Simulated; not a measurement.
# Electronic density of states of KClO₃

KClO₃ in the trigonal space group R3m, a = 5.824 Å and c = 9.105 Å. An r²SCAN calculation by the program (a plane-wave cutoff of 500 eV and 6 × 6 × 6 k-points); the density of states was taken on 10 × 10 × 10 k-points. Zero is the top of the valence band. Much of the empty weight without a curve is what the projection leaves unassigned; part of that should be K 3d, which it lacks.

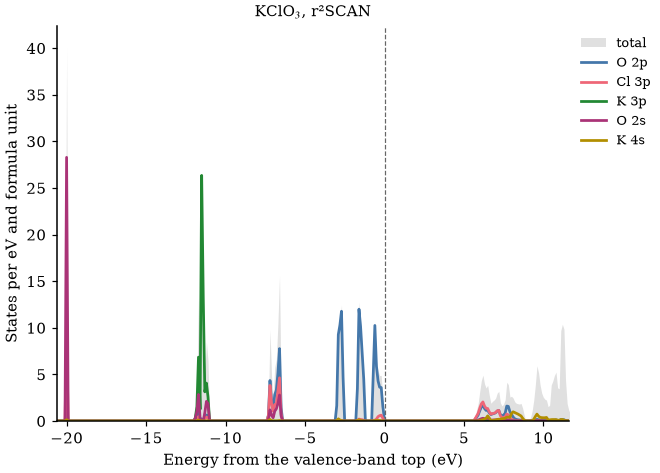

**Which shell makes up most of the top of the valence band?** Mainly O 2p (87 %), counted over the uppermost 1 eV.

**How wide is the gap?** About 5.6 eV.

**Which shell gives the states near −20.0 eV, and how many electrons per formula unit do they hold?** Mainly O 2s (71 %) with Cl 3p (23 %); 4 electrons.

r²SCAN as a rule gives too small a gap. The structure is taken as given: this run doesn't tell whether it is the form that the compound takes at room conditions.

The run (SCF, bands and DOS, r2SCAN, KClO3, 5 atoms, k-mesh 6×6×6, cutoff 500 eV, dense mesh 10×10×10) took 43 s on 2 threads of Arm Neoverse V2, shared host.
